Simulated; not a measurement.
# AlH₄+ (singlet): inputs that go wrong

2 inputs are run for AlH₄+ (singlet) as typed; the log has to tell whether the result can be used and what must change.

Method: the settings change from run to run; program: unnamed code, Gaussian basis.

## 1. The geometry

The geometry is a PBE0/def2-TZVP stationary point (not a proven minimum).

5 atoms, charge 1, spin multiplicity 1.

Atoms are counted from 1 here; the program's logs count them from 0.

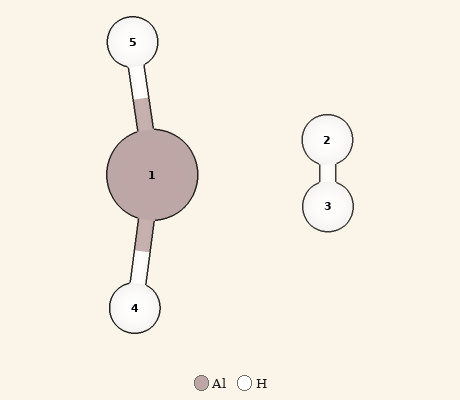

The geometry (aluminium light grey, hydrogen white); atoms are numbered from 1 in the order of the file.

## 2. Input 1

File in.yaml:

```yaml
crystal:
  periodic: [false, false, false]
  atoms:
    - {symbol: Al, position_ang: [0.000000, 0.000000, -0.118619]}
    - {symbol: H, position_ang: [0.000000, -0.384792, 1.922431]}
    - {symbol: H, position_ang: [0.000000, 0.384794, 1.922430]}
    - {symbol: H, position_ang: [0.000000, 1.536935, -0.334772]}
    - {symbol: H, position_ang: [0.000000, -1.536935, -0.334770]}
basis:
  gaussian: {orbitals: cc-pVDZ}
total_charge: 1
correlation: {active_space: {ras: {orbitals: [3, 0, 30], electrons: 26, max_holes: 2, max_particles: 2}, fixed_orbitals: true}}
```

Command:

```
$ dft run in.yaml --threads 1 --pin off --events-out ev --progress --plain --max-ram 2176MiB
```

The program printed:

```text
Functional definition: HF
  name "HF"
  cite "Fock, Z. Phys. 61, 126 (1930) doi:10.1007/BF01340294"
  parent pbe
  exchange = exact_x
  correlation = 0
350 factors; integrals over basis functions are off by at most 1.6e-3 eV
mean field evaluation 1: about -6636.8830 eV, gradient 8.4e0 eV
mean field evaluation 2: about -6636.8835 eV, gradient 8.4e0 eV
mean field evaluation 4: about -6637.3213 eV, gradient 1.7e-1 eV
mean field evaluation 8: about -6637.3216 eV, gradient 1.7e-4 eV
mean field -6637.32159070 eV, -243.9170695201 hartree, gradient 5.6e-7 eV, S^2 0.000000; 0 other end points of the search recorded, 0 dependent functions left out
reference -6637.32159070 eV, -243.9170695201 hartree; 8, 8 occupied and 30, 30 virtual orbitals, 350 factors
Error: 26 electrons in 33 orbitals form no window around the highest filled level of the reference
```

It took 0.12 s on 1 thread of AMD EPYC 9R45, shared host.

**Diagnosis.** The run stopped with an error. The electron count of the restricted space is wrong. Fix: count the correlated electrons again.

## 3. Input 2

File in.yaml:

```yaml
crystal:
  periodic: [false, false, false]
  atoms:
    - {symbol: Al, position_ang: [0.000000, 0.000000, -0.118619]}
    - {symbol: H, position_ang: [0.000000, -0.384792, 1.922431]}
    - {symbol: H, position_ang: [0.000000, 0.384794, 1.922430]}
    - {symbol: H, position_ang: [0.000000, 1.536935, -0.334772]}
    - {symbol: H, position_ang: [0.000000, -1.536935, -0.334770]}
basis:
  gaussian: {orbitals: def2-SVP, point_charges: [{charge: 0.50, position_ang: [2.932, -0.247, -0.235]}]}
total_charge: 1
correlation: {active_space: {window: {electrons: 2, orbitals: 200}}}
accuracy: high
```

Same command.

The program printed:

```text
Functional definition: HF
  name "HF"
  cite "Fock, Z. Phys. 61, 126 (1930) doi:10.1007/BF01340294"
  parent pbe
  exchange = exact_x
  correlation = 0
749 factors; integrals over basis functions are off by at most 3.8e-9 eV
mean field evaluation 1: about -6632.2945 eV, gradient 8.5e0 eV
mean field evaluation 2: about -6632.2948 eV, gradient 8.5e0 eV
mean field evaluation 4: about -6632.7209 eV, gradient 1.9e-1 eV
mean field evaluation 8: about -6632.7208 eV, gradient 1.2e-5 eV
mean field -6632.72078490 eV, -243.7479930254 hartree, gradient 2.9e-8 eV, S^2 0.000000; 0 other end points of the search recorded, 0 dependent functions left out
reference -6632.72078490 eV, -243.7479930254 hartree; 8, 8 occupied and 30, 30 virtual orbitals, 749 factors
Error: 2 electrons in 200 orbitals form no window around the highest filled level of the reference
```

Wall time 0.15 s (1 thread of AMD EPYC 9R45, shared host).

Diagnosis: The run stopped with an error. The active window can't be built from these electrons and orbitals. Fix: choose counts that fit the spin, the electrons and the basis.

## 4. Summary

| input | level | ended | cause | time |
| --- | --- | --- | --- | --- |
| 1 | CISD/cc-pVDZ | stopped by an error | the electron count of the restricted space is wrong | 0.12 s |
| 2 | CASSCF(2,200)/def2-SVP | stopped by an error | the active window can't be built from these electrons and orbitals | 0.15 s |

2 stopped by an error.
